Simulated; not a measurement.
## The substitutional impurity I_N in Si3N4 (P6_3/m) at charge +1

Wanted: the geometry of I_N at charge +1 in Si3N4 (P6_3/m), and the states that it brings. We take a cell of 126 host atoms with 1 N taken out and 1 I put in.

Program: an electronic-structure code. Level of theory: plane-wave PAW DFT, PBEsol; relaxation and single points of a defect supercell at fixed charge in a uniform background. Results are calculated unless marked as measured.

### Step 1. Starting point

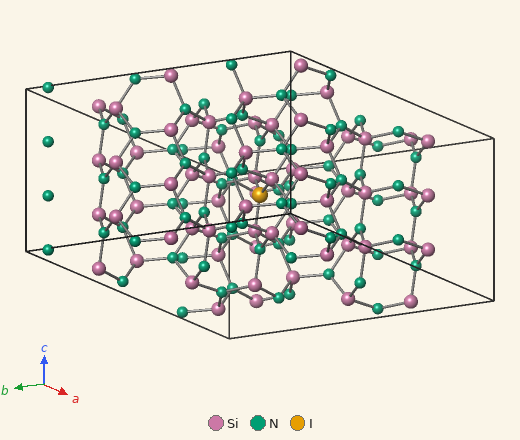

The cell as given, from a free direction (silicon pink, nitrogen teal, iodine orange). Bonds to atoms that aren't drawn are left out. Some periodic images of atoms are drawn too.

The cell holds 126 atoms: 54 Si, 71 N and 1 I. Its edges and angles: a = 13.206 Å, b = 13.206 Å, c = 8.731 Å, α = 90.0°, β = 90.0°, γ = 120.0°. It derives from Si3N4 (space group P6_3/m). Nearest the centre at fractional (0.576, 0.453, 0.583): I83 at 0.00 Å, Si101 at 1.74 Å, Si59 at 1.74 Å, Si56 at 1.74 Å, N62 at 2.78 Å, N123 at 2.82 Å, N81 at 2.82 Å, N116 at 2.82 Å. The cell carries charge +1.

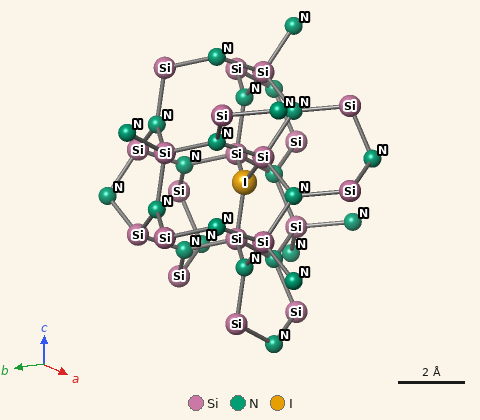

The atoms within 5 Å of the centre.

The host's dielectric constants go in as inputs: (4.29, 4.29, 4.37) for the electrons alone, (8.29, 8.29, 8.25) with the ions, from a response run on this crystal (DFPT, PBEsol) at that run's own cell.

The cell's shortest repeat is 8.7 Å.

The total moment is held at 1 μB.

### Step 2. Relaxing the atoms, PBEsol

Each atom starts 0.05 Å or so off its site in a random direction: a symmetric start keeps its symmetry, and would miss off-centre moves and Jahn–Teller distortions. Forces are taken at one point at (¼, ¼, ¼). The cell holds 1 electron fewer than the neutral one, with a uniform background that keeps it neutral on the whole. The electron count is odd, so at least one spin is unpaired; this run locks the moment at 1 μB.

The input, qp1_M1.relax/input.yaml:

```yaml
crystal:
  lattice:
    - [11.43668588, 6.60297367, 0.0]
    - [-11.43668588, 6.60297367, 0.0]
    - [0.0, 0.0, 2.91025578]
  atoms:
    - { symbol: Si, position: [0.01950046, 0.80655545, 0.75] }
    - { symbol: Si, position: [0.3528338, 0.47322211, 0.75] }
    - { symbol: Si, position: [0.68616713, 0.13988878, 0.75] }
    - { symbol: Si, position: [0.21294502, 0.01950046, 0.25] }
    - { symbol: Si, position: [0.54627835, 0.68616713, 0.25] }
    - { symbol: Si, position: [0.87961168, 0.3528338, 0.25] }
    - { symbol: Si, position: [0.13988878, 0.45372165, 0.25] }
    - { symbol: Si, position: [0.47322211, 0.12038832, 0.25] }
    - { symbol: Si, position: [0.80655545, 0.78705498, 0.25] }
    - { symbol: Si, position: [0.19344455, 0.21294502, 0.75] }
    - { symbol: Si, position: [0.52677789, 0.87961168, 0.75] }
    - { symbol: Si, position: [0.86011122, 0.54627835, 0.75] }
    - { symbol: Si, position: [0.12038832, 0.6471662, 0.75] }
    - { symbol: Si, position: [0.45372165, 0.31383287, 0.75] }
    - { symbol: Si, position: [0.78705498, 0.98049954, 0.75] }
    - { symbol: Si, position: [0.31383287, 0.86011122, 0.25] }
    - { symbol: Si, position: [0.6471662, 0.52677789, 0.25] }
    - { symbol: Si, position: [0.98049954, 0.19344455, 0.25] }
    - { symbol: "N", position: [0.0, 0.66666667, 0.75] }
    - { symbol: "N", position: [0.33333333, 0.33333333, 0.75] }
    - { symbol: "N", position: [0.66666667, 0.0, 0.75] }
    - { symbol: "N", position: [0.0, 0.33333333, 0.25] }
    - { symbol: "N", position: [0.33333333, 0.0, 0.25] }
    - { symbol: "N", position: [0.66666667, 0.66666667, 0.25] }
    - { symbol: "N", position: [0.21345843, 0.45653274, 0.75] }
    - { symbol: "N", position: [0.54679176, 0.12319941, 0.75] }
    - { symbol: "N", position: [0.8801251, 0.78986608, 0.75] }
    - { symbol: "N", position: [0.09025902, 0.8801251, 0.25] }
    - { symbol: "N", position: [0.42359235, 0.54679176, 0.25] }
    - { symbol: "N", position: [0.75692569, 0.21345843, 0.25] }
    - { symbol: "N", position: [0.12319941, 0.57640765, 0.25] }
    - { symbol: "N", position: [0.45653274, 0.24307431, 0.25] }
    - { symbol: "N", position: [0.78986608, 0.90974098, 0.25] }
    - { symbol: "N", position: [0.21013392, 0.09025902, 0.75] }
    - { symbol: "N", position: [0.54346726, 0.75692569, 0.75] }
    - { symbol: "N", position: [0.87680059, 0.42359235, 0.75] }
    - { symbol: "N", position: [0.1198749, 0.21013392, 0.25] }
    - { symbol: "N", position: [0.45320824, 0.87680059, 0.25] }
    - { symbol: "N", position: [0.78654157, 0.54346726, 0.25] }
    - { symbol: "N", position: [0.24307431, 0.78654157, 0.75] }
    - { symbol: "N", position: [0.57640765, 0.45320824, 0.75] }
    - { symbol: "N", position: [0.90974098, 0.1198749, 0.75] }
  supercell: [1, 1, 3]
  defects: [{ substitution: { at: 82, symbol: I } }]
total_charge: 1
basis:
  ecutwfc: 420
  xc_grid: 2
hamiltonian:
  xc: pbesol
  pseudopotentials: { kind: paw, paw: { folder: soft_1 }, xc_functional: pbe }
kpoints:
  mp_grid: { grid: [1, 1, 1], shift: [0.25, 0.25, 0.25] }
magnetization:
  spin_polarized: true
  initial_magnetization: 1
  spin_locking: { lock_magnetization: hard }
scf:
  occupations: { method: fixed }
  max_iter: 100
output:
  forces: true
  charged_corrections: { epsilon: [4.29, 4.29, 4.37], static_epsilon: [8.29, 8.29, 8.25] }
relax:
  f_tol: 0.02
  max_steps: 80
  random_displacement: { amplitude: 0.05, seed: 1761 }
checkpoint:
  write: "../qp1_M1.relax.run"
  compress: false
  write_wavefunctions: true
  write_every: 100000
```

The run is started by

```
$ dft run input.yaml --threads 4 --pin off --max-ram 15073MiB --backend cpu --events-out ev --progress --plain --runs-dir out
```

Numbers of over 12 decimals in the logs are rounded to 6 here.

Log:

```text
[... repeated set-up lines and file paths are left out, and long positions are rounded to six places ...]
Engine: dft, aarch64-unknown-linux-gnu
Pseudopotentials: kind: paw
Pseudopotential: Si, paw, valence charge 4, recommended cutoff 420 eV (normal), soft_1/Si.paw
Pseudopotential: N, paw, valence charge 5, recommended cutoff 420 eV (normal), soft_1/N.paw
Pseudopotential: I, paw, valence charge 17, recommended cutoff 420 eV (normal), soft_1/I.paw
Functional definition: PBEsol
  exchange = pbesol_x
  correlation = pbesol_c
Crystal: 126 atoms, lattice volume = 1318.628 Å³
Basis set: ecut = 420 eV, 25805 PW (Γ), exchange–correlation on 180×180×120 points (8 copies of the dense FFT grid, shifted against one another)
Bands: 420, of which v1, the nominal top of the filled ones, is band 294 counted from 1 (293 counted from 0)
Symmetry: 1 space group operations
k-points: 1
Non-local potential: Si, projectors of the file, l = 0: 2, l = 1: 2, l = 2: 1
Non-local potential: N, projectors of the file, l = 0: 2, l = 1: 2, l = 2: 1
Non-local potential: I, projectors of the file, l = 0: 2, l = 1: 2, l = 2: 2, l = 3: 1
PAW form: soft (Blöchl's): semilocal exchange-correlation on the pseudo side does not see the compensation charge
PAW frozen core: Si, regenerated for the run's functional, and the local potential with it (the file was generated under x = pbe(κ = 0.804, μ = 0.219515), c = pbe(β = 0.066725))
PAW frozen core: N, regenerated for the run's functional, and the local potential with it (the file was generated under x = pbe(κ = 0.804, μ = 0.219515), c = pbe(β = 0.066725))
PAW frozen core: I, regenerated for the run's functional, and the local potential with it (the file was generated under x = pbe(κ = 0.804, μ = 0.219515), c = pbe(β = 0.066725))
PAW one-centre angular grid: Si, 110 points (default); XC on 64 Gauss nodes
PAW one-centre angular grid: N, 110 points (default); XC on 64 Gauss nodes
PAW one-centre angular grid: I, 590 points (default); XC on 64 Gauss nodes
Initial density: superposition of atomic densities (chi_scale 0.1, normalization cell, long waves kept (reshape's long-wave potential 0.23 eV rms))
Starting moments: Σ|m| = 1 μB on 126 of 126 sites
Initial wavefunctions: pseudopotential atomic-orbital guess
Functional: x = pbesol(κ = 0.804, μ = 0.123457), c = pbesol(β = 0.046)
SCF iter   1: F=—  HF=-68083.854519 eV  |F-HF|=—  |Δ(HF+E_count)|=         —  Δρ=7.47e-2 (↑7.44e-2 ↓7.47e-2)  dr2=3.09e2  dr2_m=9.79e-2  M=1.000 μB ∫|m|=1.037 μB  β_m=0.30  ethr=3.10e-3  ⟨swp⟩=7.0  Hψ=3332  notcnv=0  defer=246
preconditioner: auto → Resta (q_TF=auto, 2.384 Å⁻¹)  ε∞=3.5  [insulator: Δε(μ)=0.462 eV  Ē_g=15.387 eV  n_scr=282 (ndim 8)  ℏωp=24.6 eV  f_vac=0.009  ε∞_Penn≈3.5]
spin=Collinear: Resta preconditioning applied to the charge; magnetization (m = ρ↑ − ρ↓) channel mixes plain (no charge-response kernel on spin).
SCF iter   2: F=—  HF=-68009.278445 eV  |F-HF|=—  |Δ(HF+E_count)|=    7.46e1  Δρ=3.81e-2 (↑3.80e-2 ↓3.81e-2)  dr2=7.80e1  dr2_m=4.89e-2  M=1.000 μB ∫|m|=1.031 μB  β_m=0.44  ethr=3.10e-3  ⟨swp⟩=4.0  Hψ=1450  notcnv=0  defer=248
SCF iter   3: F=—  HF=-67987.153170 eV  |F-HF|=—  |Δ(HF+E_count)|=    2.21e1  Δρ=1.41e-2 (↑1.41e-2 ↓1.40e-2)  dr2=5.51e0  dr2_m=7.13e-3  M=1.000 μB ∫|m|=1.086 μB  β_m=0.70  ethr=3.10e-3  ⟨swp⟩=4.0  Hψ=1320  notcnv=0  defer=248
SCF iter   4: F=—  HF=-67986.177707 eV  |F-HF|=—  |Δ(HF+E_count)|=   9.75e-1  Δρ=1.43e-3 (↑1.43e-3 ↓1.43e-3)  dr2=1.35e-1  dr2_m=1.26e-4  M=1.000 μB ∫|m|=1.075 μB  β_m=0.77  ethr=9.38e-4  ⟨swp⟩=4.0  Hψ=1445  notcnv=0  defer=249
SCF iter   5: F=—  HF=-67986.205508 eV  |F-HF|=—  |Δ(HF+E_count)|=   2.78e-2  Δρ=6.81e-4 (↑6.64e-4 ↓6.81e-4)  dr2=2.82e-2  dr2_m=1.63e-5  M=1.000 μB ∫|m|=1.068 μB  β_m=0.82  ethr=2.29e-5  ⟨swp⟩=4.0  Hψ=1102  notcnv=0  defer=249
SCF iter   6: F=—  HF=-67986.216533 eV  |F-HF|=—  |Δ(HF+E_count)|=   1.10e-2  Δρ=3.69e-4 (↑3.69e-4 ↓3.66e-4)  dr2=8.04e-3  dr2_m=1.25e-6  M=1.000 μB ∫|m|=1.066 μB  β_m=0.79  ethr=4.81e-6  ⟨swp⟩=3.5  Hψ=1180  notcnv=0  defer=249
SCF iter   7: F=—  HF=-67986.218614 eV  |F-HF|=—  |Δ(HF+E_count)|=   2.08e-3  Δρ=7.76e-5 (↑7.76e-5 ↓7.67e-5)  dr2=6.46e-4  dr2_m=1.67e-7  M=1.000 μB ∫|m|=1.065 μB  β_m=0.88  ethr=1.37e-6  ⟨swp⟩=2.5  Hψ=1244  notcnv=0  defer=249
SCF iter   8: F=—  HF=-67986.219672 eV  |F-HF|=—  |Δ(HF+E_count)|=   1.06e-3  Δρ=3.83e-5 (↑3.83e-5 ↓3.79e-5)  dr2=1.07e-4  dr2_m=3.13e-8  M=1.000 μB ∫|m|=1.065 μB  β_m=0.91  ethr=1.10e-7  ⟨swp⟩=2.5  Hψ=1185  notcnv=0  defer=249
SCF iter   9: F=—  HF=-67986.219812 eV  |F-HF|=—  |Δ(HF+E_count)|=   1.40e-4  Δρ=2.33e-5 (↑2.33e-5 ↓2.33e-5)  dr2=2.93e-5  dr2_m=1.02e-8  M=1.000 μB ∫|m|=1.065 μB  β_m=0.79  ethr=1.82e-8  ⟨swp⟩=2.5  Hψ=1174  notcnv=0  defer=249
SCF iter  10: F=-67986.219818 eV  HF=-67986.219818 eV  |F-HF|=6.39e-7  |Δ(HF+E_count)|=   5.37e-6  Δρ=4.05e-6 (↑4.05e-6 ↓3.95e-6)  dr2=8.03e-7  dr2_m=8.72e-10  M=1.000 μB ∫|m|=1.065 μB  ethr=1.70e-9  ⟨swp⟩=4.5  Hψ=2448  notcnv=0
SCF 1 converged in 10 iterations: F = -67986.219818 eV  dr2 = 8.03e-7
  greatest PAW one-centre occupation: 1.002 electrons in one spin orbital (limit 2), on the I atom at site 82 (counted from 0), in its partial waves of l = 2
relax step   1: F+E_penalty+E_count = -67986.21981820 eV  Δ(F+E_penalty+E_count) = +0.000e0 eV  max|allowed force component| = 4.416e1 eV/Å  Δτ_max = 0.0000 Å  (10 SCF iters, dr2 threshold 1.00e-5 eV, accepted)
[... the SCF cycles and remarks between the steps are left out from here to the last step ...]
relax step   2: F+E_penalty+E_count = -68003.32706933 eV  Δ(F+E_penalty+E_count) = -1.711e1 eV  max|allowed force component| = 2.011e1 eV/Å  Δτ_max = 0.1949 Å  (6 SCF iters, dr2 threshold 1.00e-4 eV, accepted)
relax step   3: F+E_penalty+E_count = -68012.22380650 eV  Δ(F+E_penalty+E_count) = -8.897e0 eV  max|allowed force component| = 8.584e0 eV/Å  Δτ_max = 0.1949 Å  (7 SCF iters, dr2 threshold 1.00e-4 eV, accepted)
relax step   4: F+E_penalty+E_count = -68015.96829009 eV  Δ(F+E_penalty+E_count) = -3.744e0 eV  max|allowed force component| = 4.153e0 eV/Å  Δτ_max = 0.1947 Å  (6 SCF iters, dr2 threshold 1.00e-4 eV, accepted)
relax step   5: F+E_penalty+E_count = -68017.73635154 eV  Δ(F+E_penalty+E_count) = -1.768e0 eV  max|allowed force component| = 1.374e0 eV/Å  Δτ_max = 0.1951 Å  (7 SCF iters, dr2 threshold 1.00e-4 eV, accepted)
relax step   6: F+E_penalty+E_count = -68018.18055730 eV  Δ(F+E_penalty+E_count) = -4.442e-1 eV  max|allowed force component| = 1.101e0 eV/Å  Δτ_max = 0.1949 Å  (5 SCF iters, dr2 threshold 1.00e-4 eV, accepted)
relax step   7: F+E_penalty+E_count = -68018.48921735 eV  Δ(F+E_penalty+E_count) = -3.087e-1 eV  max|allowed force component| = 1.104e0 eV/Å  Δτ_max = 0.1945 Å  (6 SCF iters, dr2 threshold 1.00e-4 eV, accepted)
relax step   8: F+E_penalty+E_count = -68018.60263112 eV  Δ(F+E_penalty+E_count) = -1.134e-1 eV  max|allowed force component| = 7.718e-1 eV/Å  Δτ_max = 0.1916 Å  (5 SCF iters, dr2 threshold 1.00e-4 eV, accepted)
relax step   9: F+E_penalty+E_count = -68018.66573074 eV  Δ(F+E_penalty+E_count) = -6.310e-2 eV  max|allowed force component| = 2.043e-1 eV/Å  Δτ_max = 0.0274 Å  (5 SCF iters, dr2 threshold 1.00e-4 eV, accepted)
relax step  10: F+E_penalty+E_count = -68018.67476174 eV  Δ(F+E_penalty+E_count) = -9.031e-3 eV  max|allowed force component| = 2.364e-1 eV/Å  Δτ_max = 0.0322 Å  (5 SCF iters, dr2 threshold 2.92e-6 eV, accepted)
relax step  11: F+E_penalty+E_count = -68018.68021184 eV  Δ(F+E_penalty+E_count) = -5.450e-3 eV  max|allowed force component| = 3.968e-2 eV/Å  Δτ_max = 0.0237 Å  (5 SCF iters, dr2 threshold 3.91e-6 eV, accepted)
relax step  12: F+E_penalty+E_count = -68018.68085156 eV  Δ(F+E_penalty+E_count) = -6.397e-4 eV  max|allowed force component| = 2.368e-2 eV/Å  Δτ_max = 0.0087 Å  (5 SCF iters, accepted)
SCF iter   1: F=—  HF=-68018.681597 eV  |F-HF|=—  |Δ(HF+E_count)|=         —  Δρ=6.87e-5 (↑6.86e-5 ↓6.87e-5)  dr2=2.02e-4  dr2_m=1.64e-7  M=1.000 μB ∫|m|=1.039 μB  β_m=0.30  ethr=3.76e-7  ⟨swp⟩=5.5  Hψ=1608  notcnv=0  defer=249
SCF iter   2: F=—  HF=-68018.681564 eV  |F-HF|=—  |Δ(HF+E_count)|=   3.38e-5  Δρ=4.92e-5 (↑4.91e-5 ↓4.92e-5)  dr2=1.02e-4  dr2_m=8.75e-8  M=1.000 μB ∫|m|=1.039 μB  β_m=0.65  ethr=3.44e-8  ⟨swp⟩=1.0  Hψ=856  notcnv=0  defer=249
SCF iter   3: F=—  HF=-68018.681536 eV  |F-HF|=—  |Δ(HF+E_count)|=   2.74e-5  Δρ=8.24e-6 (↑8.24e-6 ↓8.14e-6)  dr2=2.06e-6  dr2_m=2.34e-9  M=1.000 μB ∫|m|=1.039 μB  β_m=0.66  ethr=1.73e-8  ⟨swp⟩=2.0  Hψ=1183  notcnv=0  defer=249
SCF iter   4: F=—  HF=-68018.681052 eV  |F-HF|=—  |Δ(HF+E_count)|=   4.84e-4  Δρ=2.99e-6 (↑2.97e-6 ↓2.99e-6)  dr2=3.12e-7  dr2_m=3.92e-10  M=1.000 μB ∫|m|=1.039 μB  β_m=0.75  ethr=3.51e-10  ⟨swp⟩=2.0  Hψ=1119  notcnv=0  defer=249
SCF iter   5: F=-68018.681052 eV  HF=-68018.681052 eV  |F-HF|=1.54e-8  |Δ(HF+E_count)|=   3.69e-8  Δρ=1.19e-6 (↑1.19e-6 ↓1.18e-6)  dr2=7.40e-8  dr2_m=7.24e-11  M=1.000 μB ∫|m|=1.039 μB  ethr=1.70e-11  ⟨swp⟩=4.0  Hψ=2057  notcnv=0
SCF 13 converged in 5 iterations: F = -68018.681052 eV  dr2 = 7.40e-8
relax step  13: F+E_penalty+E_count = -68018.68105235 eV  Δ(F+E_penalty+E_count) = -2.008e-4 eV  max|allowed force component| = 1.240e-2 eV/Å  Δτ_max = 0.0042 Å  (5 SCF iters, accepted)
NSCF: frozen V_eff on 1 k-points
the band table was solved once a step of the walk had ended and its energy, with any forces and stress, was formed, with the checks that follow a solve (4423 applications of the Hamiltonian). They found nothing against the state; [...]
SCF converged after 5 iterations
Magnetization: 1.0000 μB (294.0000 up, 293.0000 down)
Absolute magnetization: 1.0394 μB (∫|ρ↑−ρ↓|, with the PAW one-centre terms)
Spin contamination: 0.0016 ħ² per cell (⟨S²⟩ above its minimum at these occupations)
Per-site moments (μB) at R_I (Å): [(0.00025018, 0.712690), (6.714822111798783e-5, 0.714531), (2.110897799148771e-6, 0.714590), [... 123 left out ...]
Free energy (F): -68018.681052 eV
Harris-Foulkes:  -68018.681052 eV  (|F-HF|=1.54e-8)
Internal energy: -68018.681052 eV  (E = F + TS)
E sigma→0 (E₀):  -68018.681052 eV
Fermi energy:    10.799201 (↑ 10.799201, ↓ 8.269835) eV
--- Per-component energies (eV) ---
  E_band       = 264.153084
  E_kinetic    = 12000.236052
  E_local      = -19920.681759  (includes V_loc(G=0)·N_el)
  E_nonlocal   = 3760.447894
  E_hartree    = 7252.018177
  E_xc         = -7424.915955
  E_vxc        = -8171.019199  (∫ρ·V_xc dr)
  E_paw        = -40377.364673  (= ΣΔE_a)
  E_vpaw       = -1908.927778  (= ΣTr[D̂ρ^β])
  E_aug_tail   = 0.061291  (compensation charges beyond the density's cutoff)
  E_ewald      = -23312.593509
  E_core_change = 4.111430  (= ΣΔE_core)
  E_smearing   = -0.000000  (= −TS)
  E_closure    = 0.000000  (closes the sum)
  E_deformation_potential = 16.544081  (in the stress; not in F)
  Σ components = -68018.681052   (vs F -68018.681052, Δ=0.00e0)
--- Forces (eV/Å), atoms counted from 1 ---
  atom   1  Si    -0.00104745     0.00071602     0.00157092
  atom   2  Si     0.00279404    -0.00149868    -0.00023983
  [... 53 atoms left out ...]
  atom  56  Si     0.00038970     0.00888519     0.00148545
  [... 2 atoms left out ...]
  atom  59  Si     0.00309941    -0.00694297    -0.00078997
  [... 2 atoms left out ...]
  atom  62  N      0.00071745     0.00219272     0.00025971
  [... 3 atoms left out ...]
  atom  66  N     -0.00285872    -0.00259941     0.00099484
  [... 7 atoms left out ...]
  atom  74  N      0.00033017    -0.00444337    -0.00339081
  [... 6 atoms left out ...]
  atom  81  N     -0.00076889     0.00183509    -0.00186169
  [... 1 atom left out ...]
  atom  83  I      0.00401698     0.00077684    -0.00644587
  [... 17 atoms left out ...]
  atom 101  Si    -0.00103284     0.00634589     0.00712996
  [... 14 atoms left out ...]
  atom 116  N     -0.00229430    -0.00596329     0.00195004
  [... 6 atoms left out ...]
  atom 123  N     -0.00520901    -0.00208982     0.00067873
  [... 3 atoms left out ...]
  max |Σ_I F_I| component: 1.95e-4 eV/Å
--- Charged-cell corrections in eV (Makov–Payne, q = +1.000 e, ε = [8.290, 8.290, 8.250]) ---
  F (periodic)     = -68018.681052  (uncorrected; the corrections below are reported, never added to it)
  E_corr1          = +0.218289  (monopole, q²α_M/2ε̄L, of the cell on which ε is isotropic)
  F Makov-Payne    = -68018.462763  (F + E_corr1; no measured alignment; for a localised charge, not one spread in a band: unchecked)
  no potential alignment in this run, which stands beside a crystal: run the host's input off dft write-host-input, and read the two finished runs by dft place-levels (neither reads a slab, a wire or a sheet, whose cell leaves a vacuum)
--- Band table (eV) ---
  k-point 0 ↑: bands = ["-36.6681", "-36.6521", "-36.5838", "-36.5300", [... 412 left out ...] "17.3699", "17.3880", "17.4080", "17.4439"]
  k-point 0 ↓: bands = ["-36.6669", "-36.6505", "-36.5826", "-36.5283", [... 412 left out ...] "17.3816", "17.3999", "17.4225", "17.4515"]
--- Relaxed structure (13 steps of the walk, 13 accepted, 0 SCFs on fresh bases) ---
  F+E_penalty+E_count = -68018.68105235 eV   max|allowed force component| = 1.240e-2 eV/Å
  atoms:
    - { symbol: Si, position: [0.021251, 0.809799, 0.250166] }
    - { symbol: Si, position: [0.352111, 0.471820, 0.250296] }
    [... 53 atoms left out ...]
    - { symbol: Si, position: [0.380738, 0.241388, 0.585097] }
    [... 2 atoms left out ...]
    - { symbol: Si, position: [0.674561, 0.553773, 0.360080] }
    [... 2 atoms left out ...]
    - { symbol: N, position: [0.318735, 0.326648, 0.583793] }
    [... 3 atoms left out ...]
    - { symbol: N, position: [0.669201, 0.673916, 0.421017] }
    [... 7 atoms left out ...]
    - { symbol: N, position: [0.431036, 0.219595, 0.409539] }
    [... 6 atoms left out ...]
    - { symbol: N, position: [0.803322, 0.558437, 0.412760] }
    [... 1 atom left out ...]
    - { symbol: I, position: [0.593917, 0.406384, 0.573924] }
    [... 17 atoms left out ...]
    - { symbol: Si, position: [0.663747, 0.542000, 0.779535] }
    [... 14 atoms left out ...]
    - { symbol: N, position: [0.434751, 0.223453, 0.759638] }
    [... 6 atoms left out ...]
    - { symbol: N, position: [0.801215, 0.559753, 0.755833] }
    [... 3 atoms left out ...]
```

Run time: 12 min. Hardware: 4 threads of Arm Neoverse V1, shared host; peak memory 5.7 GiB; 48 min of CPU time.

(Continued in part 2 of 2.)

[Logs are printed without paths, hosts, clocks, repeated set-up lines and the standing remarks that a program may print on its own settings, such as how far it seeks lower states.]

[Hosts, paths, dates, database ids (printed as entryN), source tags and the programs' standing remarks are cut or masked in the printed files.]

[A defect's name tells the site on which it was built; relaxed atoms can leave that site.]

[For some hosts the program warned that the k-mesh of the response run may be too coarse for force constants and the static dielectric constant; such warnings are not shown here.]
